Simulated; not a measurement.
# Field-gradient calculation of TiRh$_{3}$

TiRh$_{3}$ (4 atoms in the cell), computed with DFT, LDA, PAW with the program's default frozen-core files, scalar-relativistic, no spin polarisation.

The structure derives from an entry of the Crystallography Open Database. It belongs to a series of runs on one base structure; here: equal xy, yz and zx shear strains of -2 %, PAW files. Figures and captions count atoms from 1; the log counts them from 0 in places.

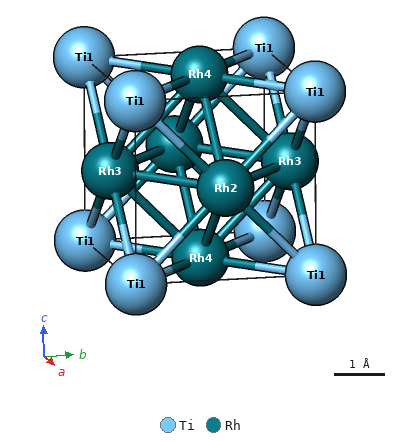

Figure 1. The structure (ball-and-stick view of the cell of the calculation, seen slightly off an axis; atoms are numbered from 1 in the order of the input). An atom can appear more than once, as a periodic image. Near neighbours in the periodic cell (some may lie outside the picture): Ti has 12 Rh at 2.68 to 2.73 Å; Rh has 8 Rh at 2.68 to 2.73 Å and 4 Ti at 2.68 to 2.73 Å.

### Input file
```yaml
crystal:
  lattice:
    - [3.822, -0.03822, -0.03822]
    - [-0.03822, 3.822, -0.03822]
    - [-0.03822, -0.03822, 3.822]
  atoms:
    - { symbol: Ti, position: [0.0, 0.0, 0.0] }
    - { symbol: Rh, position: [0.0, 0.5, 0.5] }
    - { symbol: Rh, position: [0.5, 0.0, 0.5] }
    - { symbol: Rh, position: [0.5, 0.5, 0.0] }
kpoints:
  mp_grid: { grid: [10, 10, 10] }
scf:
  occupations: { method: fermi_dirac, width: 0.03 }
hamiltonian:
  xc: lda
  pseudopotentials: { kind: paw }
output:
  forces: true
  stress: true
  eigenvalues: true
  efg: { contact_densities: true }
  write_density: true
  write_potential: true
  elf: true
  volumetric_format: npy
```

Command:
```bash
dft run input.yaml --threads 1 --pin off --max-ram 4096MiB --backend cpu --events-out ev --progress --plain --runs-dir out
```

### Log
```
Rh: output.efg is read without spin–orbit coupling, which moves field gradients at and beside such atoms by some per cent and up to a factor of two; PAW files take it under magnetization.noncollinear and magnetization.spin_orbit
Engine: dft, aarch64-unknown-linux-gnu
Pseudopotentials: kind: paw
Pseudopotential: Ti, paw, valence charge 12, recommended cutoff 420 eV (normal), Ti.paw
Pseudopotential: Rh, paw, valence charge 17, recommended cutoff 420 eV (normal), Rh.paw
Functional definition: SPW92
  exchange = slater_x
  correlation = pw_c
Crystal: 4 atoms, lattice volume = 55.814 Å³
Basis set: ecut = 420 eV, 1099 PW (Γ)
Bands: 38, of which v1, the nominal top of the filled ones, is band 32 counted from 1 (31 counted from 0)
Symmetry: 12 space group operations
Space group: R-3m (ITA 166), of the structure as read, at distance tolerance 3.8e-5 Å
k-points: 116 of 1000
Non-local potential: Ti, projectors of the file, l = 0: 3, l = 1: 2, l = 2: 3, l = 3: 1
Non-local potential: Rh, projectors of the file, l = 0: 3, l = 1: 2, l = 2: 2, l = 3: 1
PAW form: soft (Blöchl's): semilocal exchange-correlation on the pseudo side does not see the compensation charge
PAW frozen core: Ti, regenerated for the run's functional, and the local potential with it (the file was generated under x = pbe(κ = 0.804, μ = 0.2195149727645171), c = pbe(β = 0.06672455060314922))
PAW frozen core: Rh, regenerated for the run's functional, and the local potential with it (the file was generated under x = pbe(κ = 0.804, μ = 0.2195149727645171), c = pbe(β = 0.06672455060314922))
PAW one-centre angular grid: Ti, 590 points (default); XC on 64 Gauss nodes
PAW one-centre angular grid: Rh, 590 points (default); XC on 64 Gauss nodes
Initial density: superposition of atomic densities (neutral atoms: chi_scale 0, normalization atom), corrected by the library's trained network
Initial wavefunctions: pseudopotential atomic-orbital guess
Functional: x = slater, c = lda
SCF iter   1: F=—  HF=-21288.803949 eV  |F-HF|=—  |Δ(HF+E_count)|=         —  Δρ=1.95e-2  dr2=3.09e-1  ethr=1.77e-3  ⟨swp⟩=5.5  Hψ=13968  notcnv=0
preconditioner: auto → Kerker (q_TF=auto, 2.784 Å⁻¹)  [metal: Δε(μ)=0.003 eV  Ē_g=4.607 eV  σ=0.030 eV  W_gap=0.03  n_scr=18 (ndim 8)  ℏωp=27.7 eV  f_vac=0.000  D(μ)=3.52/eV (n_scr^D=32)]
SCF iter   2: F=—  HF=-21288.780839 eV  |F-HF|=—  |Δ(HF+E_count)|=   2.31e-2  Δρ=9.18e-3  dr2=7.20e-2  ethr=4.90e-4  ⟨swp⟩=1.9  Hψ=5476  notcnv=0  defer=25
SCF iter   3: F=—  HF=-21288.773757 eV  |F-HF|=—  |Δ(HF+E_count)|=   7.08e-3  Δρ=1.53e-3  dr2=1.79e-3  ethr=1.14e-4  ⟨swp⟩=2.0  Hψ=5185  notcnv=0  defer=129
SCF iter   4: F=—  HF=-21288.773487 eV  |F-HF|=—  |Δ(HF+E_count)|=   2.70e-4  Δρ=3.11e-4  dr2=8.68e-5  ethr=2.84e-6  ⟨swp⟩=2.3  Hψ=5641  notcnv=0  defer=129
SCF iter   5: F=—  HF=-21288.773480 eV  |F-HF|=—  |Δ(HF+E_count)|=   7.44e-6  Δρ=7.17e-5  dr2=1.23e-6  ethr=1.38e-7  ⟨swp⟩=1.8  Hψ=4788  notcnv=0  defer=129
SCF iter   6: F=-21288.773479 eV  HF=-21288.773479 eV  |F-HF|=2.72e-8  |Δ(HF+E_count)|=   2.11e-7  Δρ=1.18e-5  dr2=7.21e-8  ethr=1.59e-10  ⟨swp⟩=11.2  Hψ=27987  notcnv=0
SCF 1 converged in 6 iterations: F = -21288.773479 eV  dr2 = 7.21e-8
  greatest PAW one-centre occupation: 1.000 electrons in one spin orbital (limit 2), on the Rh atom at site 3 (counted from 0), in its partial waves of l = 0
```

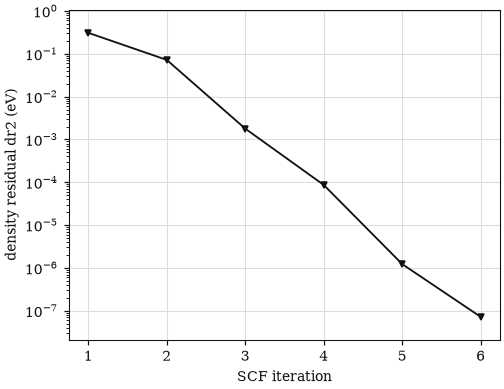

Figure 2. Convergence of the self-consistent field: density residual dr2 against the SCF iteration. The residual falls at every step.

```
SCF converged after 6 iterations
Free energy (F): -21288.773479 eV
Harris-Foulkes:  -21288.773479 eV  (|F-HF|=2.72e-8)
Internal energy: -21288.761727 eV  (E = F + TS)
E sigma→0 (E₀):  -21288.767603 eV
Entropy (-TS):   -0.011753 eV (-2.938 meV/atom)
Fermi energy:    20.198349 eV
--- Per-component energies (eV) ---
  E_band       = -422.785601
  E_kinetic    = 1995.718706
  E_local      = -5597.801673  (includes V_loc(G=0)·N_el)
  E_nonlocal   = 1091.066126
  E_hartree    = 2020.277678
  E_xc         = -760.790171
  E_vxc        = -959.109517  (∫ρ·V_xc dr)
  E_paw        = -11389.979878  (= ΣΔE_a)
  E_vpaw       = -993.208043  (= ΣTr[D̂ρ^β])
  E_aug_tail   = 0.002312  (compensation charges beyond the density's cutoff)
  E_ewald      = -8649.448224
  E_core_change = 2.193397  (= ΣΔE_core)
  E_smearing   = -0.011753  (= −TS)
  E_closure    = -0.000000  (closes the sum)
  Σ components = -21288.773479   (vs F -21288.773479, Δ=0.00e0)
--- Forces (eV/Å), atoms counted from 1 ---
  atom   1  Ti    -0.00000000     0.00000000     0.00000000
  atom   2  Rh     0.00000000     0.00000000     0.00000000
  atom   3  Rh     0.00000000     0.00000000    -0.00000000
  atom   4  Rh    -0.00000000    -0.00000000     0.00000000
  max |Σ_I F_I| component: 1.68e-29 eV/Å
--- Stress (GPa, compression-positive) ---
       -9.967032       3.460768       3.460768
        3.460768      -9.967032       3.460768
        3.460768       3.460768      -9.967032
  P = ⅓ Tr σ = -9.9670 GPa (-99.670 kbar)
--- PAW observables at the nuclei: V_zz in 10²¹ V/m², potentials from the cell's mean, atoms counted from 1 ---
  atom   1  Ti V_zz =    -0.516486   η = 0.0000   by run symmetry: allowed
            electrostatic potential = -2539.356971 V   contact ρ = 56425.615197 e/Å³
  atom   2  Rh V_zz =    -3.006812   η = 0.5986   by run symmetry: allowed
            electrostatic potential = -7027.829471 V   contact ρ = 786624.772879 e/Å³
  atom   3  Rh V_zz =    -3.006812   η = 0.5986   by run symmetry: allowed
            electrostatic potential = -7027.829471 V   contact ρ = 786624.772879 e/Å³
  atom   4  Rh V_zz =    -3.006812   η = 0.5986   by run symmetry: allowed
            electrostatic potential = -7027.829471 V   contact ρ = 786624.772879 e/Å³
--- Band table (eV; the first three rows and the last of 116) ---
  k-point 0: bands = ["-58.0454", "-57.9372", "-57.9372", "-36.1183", "-26.2105", "-26.2105", "-26.1668", "-25.9130", "-25.8980", "-25.8980", "-25.7174", "-25.7174", "-25.7004", "-12.6682", "-12.6682", "-12.6618", "12.8297", "14.4555", "14.8395", "14.8395", "15.0864", "15.0864", "15.1239", "18.0048", "18.0048", "18.3758", "20.0247", "20.0247", "21.0235", "21.5085", "21.5085", "21.5607", "22.8747", "22.8747", "23.5192", "23.5530", "23.5530", "23.8163"]
  k-point 1: bands = ["-58.0430", "-57.9396", "-57.9372", "-36.1184", "-26.2041", "-26.1996", "-26.1594", "-25.9137", "-25.9010", "-25.8989", "-25.7266", "-25.7230", "-25.7076", "-12.6713", "-12.6692", "-12.6636", "12.9626", "14.5412", "14.9026", "14.9433", "15.1439", "15.1698", "15.2015", "17.9633", "18.0545", "18.3806", "19.9194", "20.0429", "20.9018", "21.0703", "21.1137", "21.5261", "22.6764", "22.7904", "22.9631", "22.9850", "23.4165", "23.5399"]
  k-point 2: bands = ["-58.0363", "-57.9463", "-57.9372", "-36.1188", "-26.1864", "-26.1690", "-26.1373", "-25.9160", "-25.9104", "-25.9016", "-25.7593", "-25.7380", "-25.7212", "-12.6809", "-12.6717", "-12.6668", "13.3472", "14.7825", "15.0744", "15.2401", "15.2950", "15.4173", "15.4482", "17.7881", "18.1866", "18.4440", "19.6239", "20.0805", "20.1736", "20.1737", "20.6346", "21.5228", "21.8289", "22.4037", "22.4466", "22.6402", "22.8148", "23.5250"]
  k-point 115: bands = ["-57.9772", "-57.9772", "-57.9636", "-36.1158", "-26.3409", "-26.1635", "-26.1579", "-26.1579", "-25.7535", "-25.7535", "-25.7236", "-25.7167", "-25.7167", "-12.6817", "-12.6817", "-12.6741", "14.8344", "14.8703", "14.8703", "14.9248", "17.1777", "17.4469", "17.4469", "18.0127", "18.0127", "18.3663", "18.6841", "18.6841", "20.9499", "21.1367", "21.1597", "21.1597", "21.2200", "21.2200", "21.6202", "22.6824", "22.6824", "22.8528"]
```

### File v_z.tsv
```
# z_ang	v_es[eV]	v_tot[eV]
# format = dft-planar-average/11
# xc	lda
# density_cutoff_ev	1680
# datasets	Ti=:simpson_from_first_knot:soft:shift=-1856575	Rh=:simpson_from_first_knot:soft:shift=-1665270
# lattice	3.822000000	-0.038220000	-0.038220000
# lattice	-0.038220000	3.822000000	-0.038220000
# lattice	-0.038220000	-0.038220000	3.822000000
# sites	4
# site	22	0.000000000	0.000000000	0.000000000
# site	45	-0.038220000	1.891890000	1.891890000
# site	45	1.891890000	-0.038220000	1.891890000
# site	45	1.891890000	1.891890000	-0.038220000
0.000000	3.031984e0	-1.160094e1
0.141570	3.631562e0	-1.085261e1
0.283139	5.389452e0	-8.670944e0
0.424709	8.105416e0	-5.330110e0
0.566279	1.137181e1	-1.365563e0
0.707849	1.453598e1	2.403110e0
0.849418	1.682414e1	5.029443e0
0.990988	1.734315e1	5.500104e0
1.132558	1.562078e1	3.331325e0
1.274127	1.216707e1	-8.673081e-1
1.415697	7.888414e0	-6.031850e0
1.557267	3.759420e0	-1.102046e1
1.698837	5.821881e-1	-1.487547e1
1.840406	-1.128347e0	-1.695895e1
1.981976	-1.128347e0	-1.695895e1
2.123546	5.821881e-1	-1.487547e1
2.265115	3.759420e0	-1.102046e1
2.406685	7.888414e0	-6.031850e0
2.548255	1.216707e1	-8.673081e-1
2.689824	1.562078e1	3.331325e0
2.831394	1.734315e1	5.500104e0
2.972964	1.682414e1	5.029443e0
3.114534	1.453598e1	2.403110e0
3.256103	1.137181e1	-1.365563e0
3.397673	8.105416e0	-5.330110e0
3.539243	5.389452e0	-8.670944e0
3.680812	3.631562e0	-1.085261e1
```

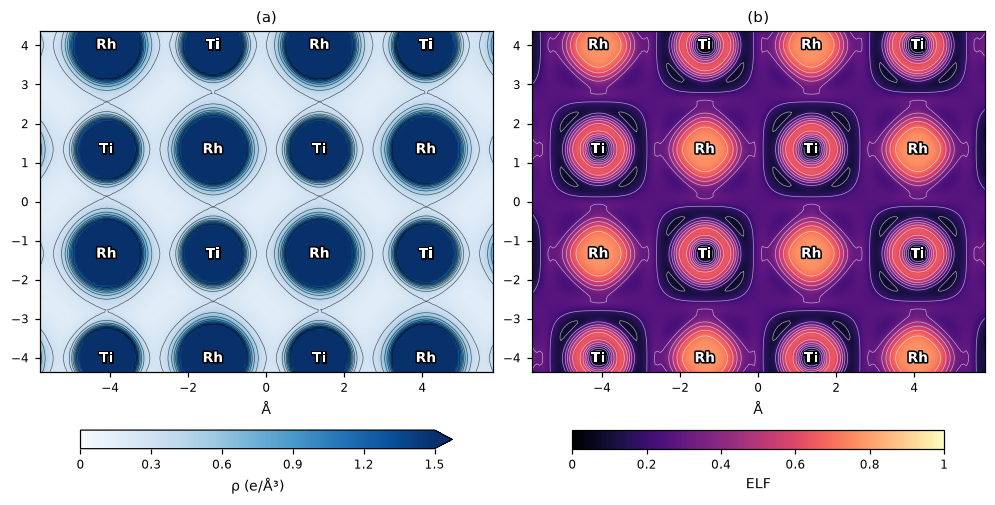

Figure 3. (a) valence electron density; (b) ELF on the (101) plane of the conventional cell. Atoms in the plane: Ti and Rh. Ti–Rh (2.68 Å): ρ at the midpoint is about 0.32 e/Å³; the ELF is about 0.30 at the midpoint; no localised pair between them. Ti–Rh (2.73 Å): the density is about 0.3 e/Å³ at the midpoint; the ELF is about 0.30 at the midpoint; no shared electron pair. Away from the nuclei the density in this plane falls to 0.17 e/Å³ at its lowest. The strong features right at Ti and Rh lie inside the PAW spheres (semicore, d or f shells) and say nothing about bonding. In a PAW calculation such maps are meaningful between the atoms, not at the nuclei.

### Results in brief

| quantity | value |
| --- | --- |
| outcome | converged |
| space group (tolerance 0.01 Å) | R-3m (166) |
| electrons treated | 63 |
| free energy | −21288.7735 eV |
| Fermi energy | 20.198 eV |
| pressure | −9.97 GPa |
| field gradient V_zz (10²¹ V/m²) | Ti −0.52, Rh −3.01, Rh −3.01, Rh −3.01 |
| largest force (length of the vector) | under 0.001 eV/Å |
| hardware | 1 thread of Arm Neoverse V1, 24 GiB of memory available, shared host |
| wall time | 17 s |
| peak memory | 0.5 GiB |

The program warns: the field gradients leave out spin–orbit coupling. The cell is under a tension of 10.0 GPa at this level, so it is not at its equilibrium volume.
